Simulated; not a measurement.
**Single-point calculation of ScAs**

System: ScAs (Fm-3m, 2 atoms in the cell).
Method: DFT, PBEsol, plane waves, PAW, no spin polarisation.

The structure derives from an entry of the Crystallography Open Database.

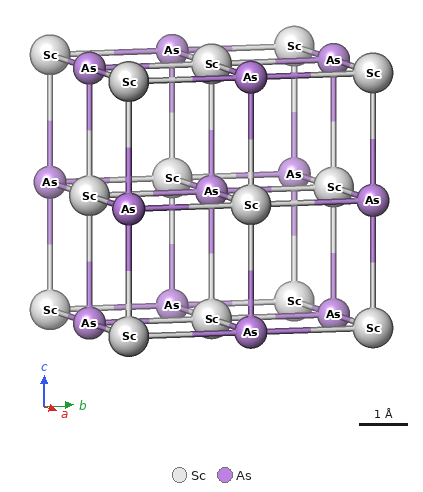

Fig. 1: The structure (ball-and-stick view of the cell 4 times as large as that of the calculation, set on its symmetry axes, seen slightly off an axis).

### Input
```yaml
crystal:
  lattice:
    - [0.0, 2.70521125115, 2.70521125115]
    - [2.70521125115, 0.0, 2.70521125115]
    - [2.70521125115, 2.70521125115, 0.0]
  atoms:
    - { symbol: Sc, position: [0.0, 0.0, 0.0] }
    - { symbol: As, position: [0.5, 0.5, 0.5] }
kpoints:
  mp_grid: { grid: [12, 12, 12] }
scf:
  occupations: { method: fermi_dirac, width: 0.08 }
  algorithm: density_mixing
  mixing: { preconditioner: local_kerker }
hamiltonian:
  xc: pbesol
  pseudopotentials: { kind: paw }
output:
  forces: true
  stress: true
  eigenvalues: true
  eigenstates:
    nscf_kmesh: { grid: [16, 16, 16] }
    de_dk: true
    e_range: [-14, 14]
  optics:
    e_range: [0, 30]
    de: 0.2
    sigma: 0.2
    bands: { spectra_wanted_up_to: 30 }
    nscf_kmesh: { grid: [16, 16, 16] }
    drude_damping: 0.1
checkpoint:
  write: ck
  write_wavefunctions: false
```

Run on 1 thread of Arm Neoverse V2, 112 GiB of memory available, shared host.

Run as:
```bash
dft run input.yaml --threads 1 --pin off --max-ram 3072MiB --backend cpu --events-out ev --progress --plain --runs-dir out
```

### What the program printed
```
Engine: dft, aarch64-unknown-linux-gnu
Pseudopotentials: kind: paw
Pseudopotential: Sc, paw, valence charge 11, recommended cutoff 420 eV (normal), Sc.paw
Pseudopotential: As, paw, valence charge 15, recommended cutoff 420 eV (normal), As.paw
Functional definition: PBEsol
  exchange = pbesol_x
  correlation = pbesol_c
Crystal: 2 atoms, lattice volume = 39.594 Å³
Basis set: ecut = 420 eV, 749 PW (Γ), exchange–correlation on 54×54×54 points (8 copies of the dense FFT grid, shifted against one another)
Bands: 17, of which v1, the nominal top of the filled ones, is band 13 counted from 1 (12 counted from 0)
Symmetry: 48 space group operations
Space group: Fm-3m (ITA 225), of the structure as read, at distance tolerance 3.4e-5 Å
k-points: 72 of 1728
Non-local potential: Sc, projectors of the file, l = 0: 3, l = 1: 2, l = 2: 3, l = 3: 1
Non-local potential: As, projectors of the file, l = 0: 2, l = 1: 2, l = 2: 3, l = 3: 1
PAW form: soft (Blöchl's): semilocal exchange-correlation on the pseudo side does not see the compensation charge
PAW frozen core: Sc, regenerated for the run's functional, and the local potential with it (the file was generated under x = pbe(κ = 0.804, μ = 0.2195149727645171), c = pbe(β = 0.06672455060314922))
PAW frozen core: As, regenerated for the run's functional, and the local potential with it (the file was generated under x = pbe(κ = 0.804, μ = 0.2195149727645171), c = pbe(β = 0.06672455060314922))
PAW one-centre angular grid: Sc, 590 points (default); XC on 64 Gauss nodes
PAW one-centre angular grid: As, 590 points (default); XC on 64 Gauss nodes
Initial density: superposition of atomic densities (neutral atoms: chi_scale 0, normalization atom), corrected by the library's trained network
Initial wavefunctions: pseudopotential atomic-orbital guess
Functional: x = pbesol(κ = 0.804, μ = 0.12345679012345678), c = pbesol(β = 0.046)
SCF iter   1: F=—  HF=-6927.238161 eV  |F-HF|=—  |Δ(HF+E_count)|=         —  Δρ=2.73e-3  dr2=2.38e-3  ethr=1.77e-3  ⟨swp⟩=4.8  Hψ=5119  notcnv=0
SCF iter   2: F=—  HF=-6927.236779 eV  |F-HF|=—  |Δ(HF+E_count)|=   1.38e-3  Δρ=1.14e-3  dr2=3.81e-4  ethr=9.16e-6  ⟨swp⟩=2.0  Hψ=2360  notcnv=0
SCF iter   3: F=—  HF=-6927.236714 eV  |F-HF|=—  |Δ(HF+E_count)|=   6.45e-5  Δρ=3.51e-4  dr2=3.60e-5  ethr=1.46e-6  ⟨swp⟩=2.7  Hψ=2103  notcnv=0
SCF iter   4: F=—  HF=-6927.236714 eV  |F-HF|=—  |Δ(HF+E_count)|=   2.19e-7  Δρ=7.79e-5  dr2=3.45e-6  ethr=1.39e-7  ⟨swp⟩=2.2  Hψ=2012  notcnv=0
SCF iter   5: F=—  HF=-6927.236710 eV  |F-HF|=—  |Δ(HF+E_count)|=   3.84e-6  Δρ=2.64e-5  dr2=1.49e-7  ethr=1.33e-8  ⟨swp⟩=2.0  Hψ=2085  notcnv=0
SCF iter   6: F=—  HF=-6927.236710 eV  |F-HF|=—  |Δ(HF+E_count)|=   8.31e-7  Δρ=3.52e-6  dr2=1.83e-9  ethr=5.72e-10  ⟨swp⟩=2.0  Hψ=2086  notcnv=0
SCF iter   7: F=—  HF=-6927.236710 eV  |F-HF|=—  |Δ(HF+E_count)|=   2.50e-9  Δρ=7.21e-7  dr2=9.92e-11  ethr=7.02e-12  ⟨swp⟩=2.0  Hψ=2091  notcnv=0
SCF iter   8: F=—  HF=-6927.236710 eV  |F-HF|=—  |Δ(HF+E_count)|=    0.00e0  Δρ=2.34e-7  dr2=1.03e-11  ethr=1.00e-12  ⟨swp⟩=5.0  Hψ=5071  notcnv=0
SCF iter   9: F=-6927.236710 eV  HF=-6927.236710 eV  |F-HF|=9.09e-13  |Δ(HF+E_count)|=  9.09e-12  Δρ=3.44e-8  dr2=4.96e-13  ethr=1.00e-12  ⟨swp⟩=4.2  Hψ=4271  notcnv=0
SCF 1 converged in 9 iterations: F = -6927.236710 eV  dr2 = 4.96e-13
  greatest PAW one-centre occupation: 0.999 electrons in one spin orbital (limit 2), on the As atom at site 1 (counted from 0), in its partial waves of l = 2
NSCF: frozen V_eff on 145 k-points
Optics k sum: 0 of 145 k-points
Optics k sum: 8 of 145 k-points
Optics k sum: 15 of 145 k-points
Optics k sum: 22 of 145 k-points
Optics k sum: 29 of 145 k-points
Optics k sum: 37 of 145 k-points
Optics k sum: 44 of 145 k-points
Optics k sum: 51 of 145 k-points
Optics k sum: 58 of 145 k-points
Optics k sum: 66 of 145 k-points
Optics k sum: 73 of 145 k-points
Optics k sum: 80 of 145 k-points
Optics k sum: 87 of 145 k-points
Optics k sum: 95 of 145 k-points
Optics k sum: 102 of 145 k-points
Optics k sum: 109 of 145 k-points
Optics k sum: 116 of 145 k-points
Optics k sum: 124 of 145 k-points
Optics k sum: 131 of 145 k-points
Optics k sum: 138 of 145 k-points
Optics k sum: 145 of 145 k-points
Optics k sum: 0 of 145 k-points
Optics k sum: 8 of 145 k-points
Optics k sum: 15 of 145 k-points
Optics k sum: 22 of 145 k-points
Optics k sum: 29 of 145 k-points
Optics k sum: 37 of 145 k-points
Optics k sum: 44 of 145 k-points
Optics k sum: 51 of 145 k-points
Optics k sum: 58 of 145 k-points
Optics k sum: 66 of 145 k-points
Optics k sum: 73 of 145 k-points
Optics k sum: 80 of 145 k-points
Optics k sum: 87 of 145 k-points
Optics k sum: 95 of 145 k-points
Optics k sum: 102 of 145 k-points
Optics k sum: 109 of 145 k-points
Optics k sum: 116 of 145 k-points
Optics k sum: 124 of 145 k-points
Optics k sum: 131 of 145 k-points
Optics k sum: 138 of 145 k-points
Optics k sum: 145 of 145 k-points
NSCF: frozen V_eff on 145 k-points
output.optics: what the bands over the 55 summed would add to eps1, eps2 and the energy-loss function is held between a lower and an upper bound (5 Lanczos steps). eps1, eps2 and their loss function (loss_summed_bands) are given on every row as the summed bands alone make them. Along an axis, on a row where the two bounds hold the loss function to about 1 % of the greater of itself and 0.5 % of |1/eps|, its cell (loss_completed) is given, with the completed eps1 and eps2 that it is formed of (a cell that is left empty reads nan in the table and null in the record). The two bounds hold it so along every axis on all 150 rows up to 30.000 eV. The run works to bound the rows up to 30.000 eV and no higher ones: a peak of the loss function over that energy may be left empty with no warning. To have the run work for it, set output.optics.bands.spectra_wanted_up_to to a higher energy. perfect_screening_sum, loss_f_sum_n_eff and, beside carriers, perfect_screening_limit are those of loss_summed_bands: over the bounded function the two sums would run over rows that are not all bounded, and lack what the bands left out lay past the top of the energy grid. Bounded is said of the bands left out alone, which are those that the basis at basis.ecutwfc holds: it says nothing of that cutoff, of the k-point mesh, of what the sum inside its cells errs by (eps2_relative_error), of the factors of all_electron_strengths, nor of how far the SCF is converged. The bands left out are taken at the k-points, and what their mean over the points' cells stands off that by is in neither bound: the run's estimate of it, which the test of a row counts in, is 0.01 % of |eps| at the most among the values given; where the mean stood off by over 0.5 % the points' spread read 0.1 to 3 times that
SCF converged after 9 iterations
Free energy (F): -6927.236710 eV
Harris-Foulkes:  -6927.236710 eV  (|F-HF|=9.09e-13)
Internal energy: -6927.230921 eV  (E = F + TS)
E sigma→0 (E₀):  -6927.233816 eV
Entropy (-TS):   -0.005788 eV (-2.894 meV/atom)
Fermi energy:    11.338650 eV
--- Per-component energies (eV) ---
  E_band       = -352.253861
  E_kinetic    = 367.472653
  E_local      = -2384.136452  (includes V_loc(G=0)·N_el)
  E_nonlocal   = -585.724200
  E_hartree    = 1172.775002
  E_xc         = -184.358517
  E_vxc        = -210.906120  (∫ρ·V_xc dr)
  E_paw        = -2724.784698  (= ΣΔE_a)
  E_vpaw       = 115.490263  (= ΣTr[D̂ρ^β])
  E_aug_tail   = 0.000019  (compensation charges beyond the density's cutoff)
  E_ewald      = -2589.570183
  E_core_change = 1.095454  (= ΣΔE_core)
  E_smearing   = -0.005788  (= −TS)
  E_closure    = 0.000000  (closes the sum)
  Σ components = -6927.236710   (vs F -6927.236710, Δ=0.00e0)
--- Forces (eV/Å), atoms counted from 1 ---
  atom   1  Sc    -0.00000000     0.00000000    -0.00000000
  atom   2  As     0.00000000    -0.00000000     0.00000000
  max |Σ_I F_I| component: 8.55e-31 eV/Å
--- Stress (GPa, compression-positive) ---
       -0.002876      -0.000000      -0.000000
       -0.000000      -0.002876       0.000000
       -0.000000      -0.000000      -0.002876
  P = ⅓ Tr σ = -0.0029 GPa (-0.029 kbar)
--- Band table (eV; the first three rows and the last of 72) ---
  k-point 0: bands = ["-37.8521", "-23.2875", "-23.2875", "-23.2694", "-23.2694", "-23.2694", "-16.5516", "-16.5516", "-16.5516", "-0.4098", "12.3611", "12.3611", "12.3611", "12.3716", "12.3716", "12.3716", "12.8563"]
  k-point 1: bands = ["-37.8515", "-23.2877", "-23.2877", "-23.2694", "-23.2693", "-23.2693", "-16.5592", "-16.5518", "-16.5518", "-0.3223", "11.3217", "11.6187", "11.6187", "12.5175", "12.5175", "12.8969", "13.6264"]
  k-point 2: bands = ["-37.8498", "-23.2883", "-23.2883", "-23.2693", "-23.2690", "-23.2690", "-16.5800", "-16.5523", "-16.5523", "-0.0692", "10.0016", "10.8481", "10.8481", "12.7423", "12.7423", "13.1246", "14.6695"]
  k-point 71: bands = ["-37.8404", "-23.2888", "-23.2861", "-23.2683", "-23.2683", "-23.2660", "-16.6164", "-16.6164", "-16.5870", "1.4192", "8.2791", "8.2791", "8.8857", "13.6534", "13.6534", "14.2978", "14.4141"]
--- Fermi surface from the table of eigenstates, both spin states counted (twice the sheets' area in a run without spin) ---
  How far the three rows differ hints at the mesh's error and does not bound it.
  reading                E - E_F (eV)   area (Å⁻²)  resistivity times mean free path along x, y, z (Ω·m²), under one mean free path over the surface
  by tetrahedra                0.0190        7.578  4.0344e-15  4.0344e-15  4.0344e-15
  by the states' slopes        0.0076        8.365  3.6548e-15  3.6548e-15  3.6548e-15
  on every second point        0.0645        5.045  6.0593e-15  6.0593e-15  6.0593e-15
```

### Key numbers

```csv
quantity,value
outcome,converged
space group (tolerance 0.01 Å),Fm-3m (225)
electrons treated,26
free energy,−6927.2367 eV
Fermi energy,11.339 eV
pressure,0.00 GPa
largest force (length of the vector),under 0.001 eV/Å
wall time,62 s
peak memory,1.1 GiB
```

### Notes

Settings chosen away from the usual ones: scf.algorithm = "density_mixing", scf.mixing.preconditioner = "local_kerker". Warnings of the run: the optical spectrum is taken on partly filled bands.
